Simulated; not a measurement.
**AlP+ (doublet): PBE, BLYP, r2SCAN, B97M-V, PBE0, B3LYP, wB97M-V, B2PLYP over vertical gaps between states, def2-QZVPP**

Aim: run AlP+ (doublet) with these functionals over vertical gaps between states, and hold them against the top wave-function level at the same points.

The runs use an electronic-structure code, Gaussian basis; def2-QZVPP, all electrons in the functionals, frozen cores in the correlation of double hybrids and RPA.

The runs, in order: PBE, BLYP, r2SCAN, B97M-V, PBE0, B3LYP, wB97M-V, B2PLYP, at charge 1, doublet; charge 1, quartet.

**1. What is computed**

The geometry is a PBE0/def2-TZVP stationary point (not a proven minimum).

2 atoms, charge 1, spin multiplicity 2.

Atoms are counted from 1 here; the program's logs count them from 0.

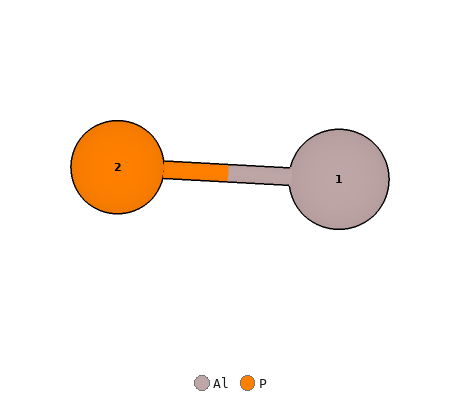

The geometry (aluminium light grey, phosphorus orange); atoms are numbered from 1 in the order of the file.

No dispersion term is added; B97M-V, wB97M-V hold VV10 nonlocal correlation. B3LYP takes the VWN-RPA correlation.

The geometry shown and the zero of energy belong to the point charge 1, doublet. The yardstick, UCCSD(T), and other wave-function levels (R restricted, U unrestricted, valence and pair active spaces) come from earlier runs.

**2. PBE, charge 1, doublet**

The input, in.yaml:

```yaml
crystal:
  periodic: [false, false, false]
  atoms:
    - {symbol: Al, position_ang: [0.000000, 0.000000, 0.000000]}
    - {symbol: P, position_ang: [0.000000, 0.000000, 2.380600]}
basis:
  gaussian: {orbitals: "def2-QZVPP.json"}
total_charge: 1
magnetization: {spin_polarized: true, initial_magnetization: 1}
hamiltonian: {xc: {name: PBE}}
output: {orbitals: {seedname: orbitals}}
```

Launch:

```console
dft run in.yaml --threads 1 --pin off --events-out ev --progress --plain --max-ram 2393MiB
```

Standard output:

```text
Functional definition: PBE
  name "PBE"
  cite "Perdew, Burke & Ernzerhof, Phys. Rev. Lett. 77, 3865 (1996) doi:10.1103/PhysRevLett.77.3865"
  parent pbe
  parameter kappa = 0.804
  parameter beta = 0.06672455060314922
  exchange = pbe_x(kappa = kappa, mu = beta*pi^2/3)
  correlation = pbe_c(beta = beta)
688 factors; their error is unknown
mean field evaluation 1: about -15855.3242 eV, gradient 3.6e1 eV
mean field evaluation 2: about -15758.8225 eV, gradient 9.4e1 eV
mean field evaluation 4: about -15866.8062 eV, gradient 8.8e0 eV
mean field evaluation 8: about -15866.8062 eV, gradient 8.8e0 eV
mean field evaluation 16: about -15868.2365 eV, gradient 2.2e0 eV
mean field evaluation 32: about -15867.4284 eV, gradient 1.5e0 eV
mean field evaluation 64: about -15868.1674 eV, gradient 7.2e-1 eV
mean field evaluation 96: about -15866.5603 eV, gradient 6.6e0 eV
mean field -15868.32962836 eV, -583.1503579020 hartree, gradient 9.4e-6 eV, S^2 1.765415; 10 other end points of the search recorded, 0 dependent functions left out
reference -15868.32966588 eV, -583.1503592811 hartree; 14, 13 occupied and 126, 127 virtual orbitals, 688 factors
Total energy: -15868.32966588 eV, -583.1503592811 hartree
```

Wall time 25 s (1 thread of Arm Neoverse V1, shared host); peak memory 0.27 GiB.

From the report: ⟨S²⟩ of the determinant 1.765 (pure doublet: 0.75). The determinant is far from a pure spin state, so its energy mixes those of several spin states (harmless only where they are near-degenerate, as at dissociation).

**3. PBE, charge 1, quartet**

Changes to in.yaml since step 2:

```diff
@@ -8,3 +8,3 @@
 total_charge: 1
-magnetization: {spin_polarized: true, initial_magnetization: 1}
+magnetization: {spin_polarized: true, initial_magnetization: 3}
 hamiltonian: {xc: {name: PBE}}
```

The command is unchanged.

Standard output:

```text
Functional definition: PBE
  name "PBE"
  cite "Perdew, Burke & Ernzerhof, Phys. Rev. Lett. 77, 3865 (1996) doi:10.1103/PhysRevLett.77.3865"
  parent pbe
  parameter kappa = 0.804
  parameter beta = 0.06672455060314922
  exchange = pbe_x(kappa = kappa, mu = beta*pi^2/3)
  correlation = pbe_c(beta = beta)
688 factors; their error is unknown
mean field evaluation 1: about -15864.2828 eV, gradient 2.3e1 eV
mean field evaluation 2: about -15832.3858 eV, gradient 5.6e1 eV
mean field evaluation 4: about -15868.2955 eV, gradient 6.6e0 eV
mean field evaluation 8: about -15868.6294 eV, gradient 8.7e-2 eV
mean field evaluation 16: about -15868.6295 eV, gradient 4.9e-5 eV
mean field -15868.62946144 eV, -583.1613765644 hartree, gradient 4.9e-5 eV, S^2 3.754937; 0 other end points of the search recorded, 0 dependent functions left out
reference -15868.62950087 eV, -583.1613780136 hartree; 15, 12 occupied and 125, 128 virtual orbitals, 688 factors
Total energy: -15868.62950087 eV, -583.1613780136 hartree
```

Wall time 3 s (1 thread of Arm Neoverse V1, shared host).

From the report: ⟨S²⟩ of the determinant 3.755 (pure quartet: 3.75).

From charge 1, doublet: -0.300 eV.

**4. BLYP, charge 1, doublet**

Changes to in.yaml since step 3:

```diff
@@ -8,4 +8,3 @@
 total_charge: 1
-magnetization: {spin_polarized: true, initial_magnetization: 3}
-hamiltonian: {xc: {name: PBE}}
-output: {orbitals: {seedname: orbitals}}
+magnetization: {spin_polarized: true, initial_magnetization: 1}
+hamiltonian: {xc: {name: BLYP}}
```

The command is unchanged.

Standard output, cut to the lines that bear on the results:

```text
Functional definition: BLYP
  name "BLYP"
  cite "Becke, Phys. Rev. A 38, 3098 (1988) doi:10.1103/PhysRevA.38.3098"
  cite "Lee, Yang & Parr, Phys. Rev. B 37, 785 (1988) doi:10.1103/PhysRevB.37.785"
[...]
688 factors; their error is unknown
[...]
mean field -15876.78999593 eV, -583.4612706758 hartree, gradient 8.2e-6 eV, S^2 1.761591; 13 other end points of the search recorded, 0 dependent functions left out
reference -15876.79025190 eV, -583.4612800823 hartree; 14, 13 occupied and 126, 127 virtual orbitals, 688 factors
Total energy: -15876.79025190 eV, -583.4612800823 hartree
```

Wall time 29 s (1 thread of Arm Neoverse V1, shared host); peak memory 0.28 GiB.

From the report: ⟨S²⟩ of the determinant 1.762 (pure doublet: 0.75). The determinant is far from a pure spin state, so its energy mixes those of several spin states (harmless only where they are near-degenerate, as at dissociation).

**5. BLYP, charge 1, quartet**

Changes to in.yaml since step 4:

```diff
@@ -8,3 +8,3 @@
 total_charge: 1
-magnetization: {spin_polarized: true, initial_magnetization: 1}
+magnetization: {spin_polarized: true, initial_magnetization: 3}
 hamiltonian: {xc: {name: BLYP}}
```

Launched as before.

Standard output:

```text
Functional definition: BLYP
  name "BLYP"
  cite "Becke, Phys. Rev. A 38, 3098 (1988) doi:10.1103/PhysRevA.38.3098"
  cite "Lee, Yang & Parr, Phys. Rev. B 37, 785 (1988) doi:10.1103/PhysRevB.37.785"
  parameter beta = 0.0042
  parameter a = 0.04918
  parameter b = 0.132
  parameter c = 0.2533
  parameter d = 0.349
  exchange = b88_x(beta = beta)
  correlation = lyp_c(a = a, b = b, c = c, d = d)
688 factors; their error is unknown
mean field evaluation 1: about -15872.3731 eV, gradient 2.4e1 eV
mean field evaluation 2: about -15838.1070 eV, gradient 5.8e1 eV
mean field evaluation 4: about -15876.6493 eV, gradient 7.2e0 eV
mean field evaluation 8: about -15877.0569 eV, gradient 9.3e-2 eV
mean field evaluation 16: about -15877.0570 eV, gradient 3.2e-5 eV
mean field -15877.05696712 eV, -583.4710816857 hartree, gradient 3.2e-5 eV, S^2 3.753889; 0 other end points of the search recorded, 0 dependent functions left out
reference -15877.05722501 eV, -583.4710911633 hartree; 15, 12 occupied and 125, 128 virtual orbitals, 688 factors
Total energy: -15877.05722501 eV, -583.4710911633 hartree
```

Run time: 3.4 s. Hardware: 1 thread of Arm Neoverse V1, shared host.

From the report: ⟨S²⟩ of the determinant 3.754 (pure quartet: 3.75).

From charge 1, doublet: -0.267 eV.

**6. r2SCAN, charge 1, doublet**

Changes to in.yaml since step 5:

```diff
@@ -8,3 +8,3 @@
 total_charge: 1
-magnetization: {spin_polarized: true, initial_magnetization: 3}
-hamiltonian: {xc: {name: BLYP}}
+magnetization: {spin_polarized: true, initial_magnetization: 1}
+hamiltonian: {xc: {name: r2SCAN}}
```

Same command.

Standard output, cut to the lines that bear on the results:

```text
Functional definition: r2SCAN
  name "r2SCAN"
  cite "Furness, Kaplan, Ning, Perdew & Sun, J. Phys. Chem. Lett. 11, 8208 (2020) doi:10.1021/acs.jpclett.0c02405"
  cite "Furness, Kaplan, Ning, Perdew & Sun, J. Phys. Chem. Lett. 11, 9248 (2020) doi:10.1021/acs.jpclett.0c03077"
  parent r2scan
[...]
688 factors; their error is unknown
[...]
mean field -15874.71758476 eV, -583.3851109700 hartree, gradient 1.9e-5 eV, S^2 1.785238; 8 other end points of the search recorded, 0 dependent functions left out
reference -15874.71759947 eV, -583.3851115104 hartree; 14, 13 occupied and 126, 127 virtual orbitals, 688 factors
Total energy: -15874.71759947 eV, -583.3851115104 hartree
```

Wall time 43 s (1 thread of Arm Neoverse V1, shared host); peak memory 0.31 GiB.

From the report: ⟨S²⟩ of the determinant 1.785 (pure doublet: 0.75). The determinant is far from a pure spin state, so its energy mixes those of several spin states (harmless only where they are near-degenerate, as at dissociation).

**7. r2SCAN, charge 1, quartet**

Changes to in.yaml since step 6:

```diff
@@ -8,3 +8,3 @@
 total_charge: 1
-magnetization: {spin_polarized: true, initial_magnetization: 1}
+magnetization: {spin_polarized: true, initial_magnetization: 3}
 hamiltonian: {xc: {name: r2SCAN}}
```

Same command.

Standard output:

```text
Functional definition: r2SCAN
  name "r2SCAN"
  cite "Furness, Kaplan, Ning, Perdew & Sun, J. Phys. Chem. Lett. 11, 8208 (2020) doi:10.1021/acs.jpclett.0c02405"
  cite "Furness, Kaplan, Ning, Perdew & Sun, J. Phys. Chem. Lett. 11, 9248 (2020) doi:10.1021/acs.jpclett.0c03077"
  parent r2scan
  parameter k0 = 0.174
  parameter k1 = 0.065
  parameter a1 = 4.9479
  exchange = r2scan_x(k0 = k0, k1 = k1, a1 = a1)
  correlation = r2scan_c
688 factors; their error is unknown
mean field evaluation 1: about -15871.3020 eV, gradient 2.1e1 eV
mean field evaluation 2: about -15847.4226 eV, gradient 5.0e1 eV
mean field evaluation 4: about -15874.8328 eV, gradient 4.4e0 eV
mean field evaluation 8: about -15874.9805 eV, gradient 1.4e-1 eV
mean field evaluation 16: about -15874.9806 eV, gradient 6.3e-5 eV
mean field -15874.98057918 eV, -583.3947758366 hartree, gradient 6.3e-5 eV, S^2 3.762760; 0 other end points of the search recorded, 0 dependent functions left out
reference -15874.98059404 eV, -583.3947763826 hartree; 15, 12 occupied and 125, 128 virtual orbitals, 688 factors
Total energy: -15874.98059404 eV, -583.3947763826 hartree
```

Wall time 7 s (1 thread of Arm Neoverse V1, shared host).

From the report: ⟨S²⟩ of the determinant 3.763 (pure quartet: 3.75).

From charge 1, doublet: -0.263 eV.

**8. B97M-V, charge 1, doublet**

Changes to in.yaml since step 7:

```diff
@@ -8,3 +8,3 @@
 total_charge: 1
-magnetization: {spin_polarized: true, initial_magnetization: 3}
-hamiltonian: {xc: {name: r2SCAN}}
+magnetization: {spin_polarized: true, initial_magnetization: 1}
+hamiltonian: {xc: {name: B97M-V}}
```

Same command.

Standard output, cut to the lines that bear on the results:

```text
Functional definition: B97M-V
  name "B97M-V"
  cite "Mardirossian & Head-Gordon, J. Chem. Phys. 142, 074111 (2015) doi:10.1063/1.4907719"
  cite "Becke, J. Chem. Phys. 107, 8554 (1997) doi:10.1063/1.475007"
  cite "Vydrov & Van Voorhis, J. Chem. Phys. 133, 244103 (2010) doi:10.1063/1.3521275"
  # Of w^i u^j: cxij and so on, Table III.
[...]
  gx(w, u) = cx00 + cx01*u + cx02*u^2 + (cx10 + cx11*u)*w
  gss(w, u) = css00 + css02*u^2 + css10*w + (css32*w^3 + css42*w^4)*u^2
  gos(w, u) = cos00 + cos01*u + cos03*u^3 + cos10*w + cos32*w^3*u^2
[...]
      + integral(e_c_pw_mod_opposite_spin*gos(b97_w_opposite, b97_u_opposite)) + vv10(b, c)
688 factors; their error is unknown
[...]
mean field -15872.01297383 eV, -583.2857183513 hartree, gradient 1.4e-5 eV, S^2 1.764084; 10 other end points of the search recorded, 0 dependent functions left out
reference -15872.01302875 eV, -583.2857203698 hartree; 14, 13 occupied and 126, 127 virtual orbitals, 688 factors
Total energy: -15872.01302875 eV, -583.2857203698 hartree
```

It took 81 s on 1 thread of Arm Neoverse V1, shared host; peak memory 0.38 GiB.

From the report: ⟨S²⟩ of the determinant 1.764 (pure doublet: 0.75). The determinant is far from a pure spin state, so its energy mixes those of several spin states (harmless only where they are near-degenerate, as at dissociation).

**9. B97M-V, charge 1, quartet**

Changes to in.yaml since step 8:

```diff
@@ -8,3 +8,3 @@
 total_charge: 1
-magnetization: {spin_polarized: true, initial_magnetization: 1}
+magnetization: {spin_polarized: true, initial_magnetization: 3}
 hamiltonian: {xc: {name: B97M-V}}
```

Launched as before.

Standard output, cut to the lines that bear on the results:

```text
Functional definition: B97M-V
  name "B97M-V"
  cite "Mardirossian & Head-Gordon, J. Chem. Phys. 142, 074111 (2015) doi:10.1063/1.4907719"
  cite "Becke, J. Chem. Phys. 107, 8554 (1997) doi:10.1063/1.475007"
  cite "Vydrov & Van Voorhis, J. Chem. Phys. 133, 244103 (2010) doi:10.1063/1.3521275"
  # Of w^i u^j: cxij and so on, Table III.
[...]
  gx(w, u) = cx00 + cx01*u + cx02*u^2 + (cx10 + cx11*u)*w
  gss(w, u) = css00 + css02*u^2 + css10*w + (css32*w^3 + css42*w^4)*u^2
  gos(w, u) = cos00 + cos01*u + cos03*u^3 + cos10*w + cos32*w^3*u^2
[...]
      + integral(e_c_pw_mod_opposite_spin*gos(b97_w_opposite, b97_u_opposite)) + vv10(b, c)
688 factors; their error is unknown
[...]
mean field -15872.38542104 eV, -583.2994055338 hartree, gradient 7.3e-6 eV, S^2 3.756978; 0 other end points of the search recorded, 0 dependent functions left out
reference -15872.38547695 eV, -583.2994075885 hartree; 15, 12 occupied and 125, 128 virtual orbitals, 688 factors
Total energy: -15872.38547695 eV, -583.2994075885 hartree
```

Wall time 10 s (1 thread of Arm Neoverse V1, shared host).

From the report: ⟨S²⟩ of the determinant 3.757 (pure quartet: 3.75).

From charge 1, doublet: -0.372 eV.

**10. PBE0, charge 1, doublet**

Changes to in.yaml since step 9:

```diff
@@ -8,3 +8,4 @@
 total_charge: 1
-magnetization: {spin_polarized: true, initial_magnetization: 3}
-hamiltonian: {xc: {name: B97M-V}}
+magnetization: {spin_polarized: true, initial_magnetization: 1}
+hamiltonian: {xc: {name: PBE0}}
+output: {orbitals: {seedname: orbitals}}
```

Launched as before.

Standard output, cut to the lines that bear on the results:

```text
Functional definition: PBE0
  name "PBE0"
  cite "Adamo & Barone, J. Chem. Phys. 110, 6158 (1999) doi:10.1063/1.478522"
  cite "Perdew, Burke & Ernzerhof, Phys. Rev. Lett. 77, 3865 (1996) doi:10.1103/PhysRevLett.77.3865"
  parent pbe
[...]
775 factors; their error is unknown
[...]
mean field -15869.61258692 eV, -583.1975057595 hartree, gradient 1.5e-5 eV, S^2 1.776175; 6 other end points of the search recorded, 0 dependent functions left out
reference -15869.61261509 eV, -583.1975067946 hartree; 14, 13 occupied and 126, 127 virtual orbitals, 775 factors
Total energy: -15869.61261509 eV, -583.1975067946 hartree
```

Wall time 23 s (1 thread of Arm Neoverse V1, shared host); peak memory 0.34 GiB.

From the report: ⟨S²⟩ of the determinant 1.776 (pure doublet: 0.75). The determinant is far from a pure spin state, so its energy mixes those of several spin states (harmless only where they are near-degenerate, as at dissociation).

**11. PBE0, charge 1, quartet**

Changes to in.yaml since step 10:

```diff
@@ -8,3 +8,3 @@
 total_charge: 1
-magnetization: {spin_polarized: true, initial_magnetization: 1}
+magnetization: {spin_polarized: true, initial_magnetization: 3}
 hamiltonian: {xc: {name: PBE0}}
```

Launched as before.

Standard output:

```text
Functional definition: PBE0
  name "PBE0"
  cite "Adamo & Barone, J. Chem. Phys. 110, 6158 (1999) doi:10.1063/1.478522"
  cite "Perdew, Burke & Ernzerhof, Phys. Rev. Lett. 77, 3865 (1996) doi:10.1103/PhysRevLett.77.3865"
  parent pbe
  parameter a = 0.25
  parameter kappa = 0.804
  parameter beta = 0.06672455060314922
  exchange = (1 - a)*pbe_x(kappa = kappa, mu = beta*pi^2/3) + a*exact_x
  correlation = pbe_c(beta = beta)
775 factors; their error is unknown
mean field evaluation 1: about -15866.9083 eV, gradient 1.9e1 eV
mean field evaluation 2: about -15861.1879 eV, gradient 3.2e1 eV
mean field evaluation 4: about -15869.8441 eV, gradient 1.9e0 eV
mean field evaluation 8: about -15869.8745 eV, gradient 3.1e-2 eV
mean field evaluation 16: about -15869.8961 eV, gradient 4.0e-5 eV
mean field -15869.89607481 eV, -583.2079237473 hartree, gradient 4.0e-5 eV, S^2 3.760312; 0 other end points of the search recorded, 0 dependent functions left out
reference -15869.89610427 eV, -583.2079248301 hartree; 15, 12 occupied and 125, 128 virtual orbitals, 775 factors
Total energy: -15869.89610427 eV, -583.2079248301 hartree
```

Run time: 4.3 s. Hardware: 1 thread of Arm Neoverse V1, shared host; peak memory 0.25 GiB.

From the report: ⟨S²⟩ of the determinant 3.760 (pure quartet: 3.75).

From charge 1, doublet: -0.283 eV.

**12. B3LYP, charge 1, doublet**

Changes to in.yaml since step 11:

```diff
@@ -8,4 +8,3 @@
 total_charge: 1
-magnetization: {spin_polarized: true, initial_magnetization: 3}
-hamiltonian: {xc: {name: PBE0}}
-output: {orbitals: {seedname: orbitals}}
+magnetization: {spin_polarized: true, initial_magnetization: 1}
+hamiltonian: {xc: {name: B3LYP}}
```

The command is unchanged.

Standard output, cut to the lines that bear on the results:

```text
Functional definition: B3LYP
  name "B3LYP"
  cite "Stephens, Devlin, Chabalowski & Frisch, J. Phys. Chem. 98, 11623 (1994) doi:10.1021/j100096a001"
  cite "Becke, Phys. Rev. A 38, 3098 (1988) doi:10.1103/PhysRevA.38.3098"
  cite "Lee, Yang & Parr, Phys. Rev. B 37, 785 (1988) doi:10.1103/PhysRevB.37.785"
  cite "Vosko, Wilk & Nusair, Can. J. Phys. 58, 1200 (1980) doi:10.1139/p80-159"
[...]
749 factors; their error is unknown
[...]
mean field -15877.32691166 eV, -583.4810019650 hartree, gradient 1.5e-6 eV, S^2 1.768138; 6 other end points of the search recorded, 0 dependent functions left out
reference -15877.32710477 eV, -583.4810090613 hartree; 14, 13 occupied and 126, 127 virtual orbitals, 749 factors
Total energy: -15877.32710477 eV, -583.4810090613 hartree
```

It took 29 s on 1 thread of Arm Neoverse V1, shared host; peak memory 0.35 GiB.

From the report: ⟨S²⟩ of the determinant 1.768 (pure doublet: 0.75). The determinant is far from a pure spin state, so its energy mixes those of several spin states (harmless only where they are near-degenerate, as at dissociation).

**13. B3LYP, charge 1, quartet**

Changes to in.yaml since step 12:

```diff
@@ -8,3 +8,3 @@
 total_charge: 1
-magnetization: {spin_polarized: true, initial_magnetization: 1}
+magnetization: {spin_polarized: true, initial_magnetization: 3}
 hamiltonian: {xc: {name: B3LYP}}
```

The command is unchanged.

Standard output, cut to the lines that bear on the results:

```text
Functional definition: B3LYP
  name "B3LYP"
  cite "Stephens, Devlin, Chabalowski & Frisch, J. Phys. Chem. 98, 11623 (1994) doi:10.1021/j100096a001"
  cite "Becke, Phys. Rev. A 38, 3098 (1988) doi:10.1103/PhysRevA.38.3098"
  cite "Lee, Yang & Parr, Phys. Rev. B 37, 785 (1988) doi:10.1103/PhysRevB.37.785"
  cite "Vosko, Wilk & Nusair, Can. J. Phys. 58, 1200 (1980) doi:10.1139/p80-159"
[...]
749 factors; their error is unknown
[...]
mean field -15877.59869206 eV, -583.4909897102 hartree, gradient 3.3e-5 eV, S^2 3.757204; 0 other end points of the search recorded, 0 dependent functions left out
reference -15877.59888673 eV, -583.4909968643 hartree; 15, 12 occupied and 125, 128 virtual orbitals, 749 factors
Total energy: -15877.59888673 eV, -583.4909968643 hartree
```

It took 4.7 s on 1 thread of Arm Neoverse V1, shared host.

From the report: ⟨S²⟩ of the determinant 3.757 (pure quartet: 3.75).

From charge 1, doublet: -0.272 eV.

**14. wB97M-V, charge 1, doublet**

Changes to in.yaml since step 13:

```diff
@@ -8,3 +8,4 @@
 total_charge: 1
-magnetization: {spin_polarized: true, initial_magnetization: 3}
-hamiltonian: {xc: {name: B3LYP}}
+magnetization: {spin_polarized: true, initial_magnetization: 1}
+hamiltonian: {xc: {name: wB97M-V}}
+output: {orbitals: {seedname: orbitals}}
```

The command is unchanged.

Standard output, cut to the lines that bear on the results:

```text
Functional definition: wB97M-V
  name "wB97M-V"
  cite "Mardirossian & Head-Gordon, J. Chem. Phys. 144, 214110 (2016) doi:10.1063/1.4952647"
  cite "Becke, J. Chem. Phys. 107, 8554 (1997) doi:10.1063/1.475007"
  cite "Vydrov & Van Voorhis, J. Chem. Phys. 133, 244103 (2010) doi:10.1063/1.3521275"
  # Of w^i u^j: cxij and so on, Table III.
[...]
  gx(w, u) = 1 - cx + cx01*u + cx10*w
  gss(w, u) = css00 + css04*u^4 + css10*w + css20*w^2 + css43*w^4*u^3
  gos(w, u) = cos00 + cos10*w + (cos20 + cos21*u)*w^2 + (cos60 + cos61*u)*w^6
[...]
      + integral(e_c_pw_mod_opposite_spin*gos(b97_w_opposite, b97_u_opposite)) + vv10(b, c)
700 factors; their error is unknown
153 factors; integrals over basis functions are off by at most 2.9e-5 eV
[...]
mean field -15875.18905960 eV, -583.4024373505 hartree, gradient 2.0e-5 eV, S^2 1.762958; 5 other end points of the search recorded, 0 dependent functions left out
reference -15875.18909922 eV, -583.4024388067 hartree; 14, 13 occupied and 126, 127 virtual orbitals, 700 factors
Total energy: -15875.18909922 eV, -583.4024388067 hartree
```

Wall time 68 s (1 thread of Arm Neoverse V1, shared host); peak memory 0.46 GiB.

From the report: ⟨S²⟩ of the determinant 1.763 (pure doublet: 0.75). The determinant is far from a pure spin state, so its energy mixes those of several spin states (harmless only where they are near-degenerate, as at dissociation).

(Part 1 of 2 ends here.)
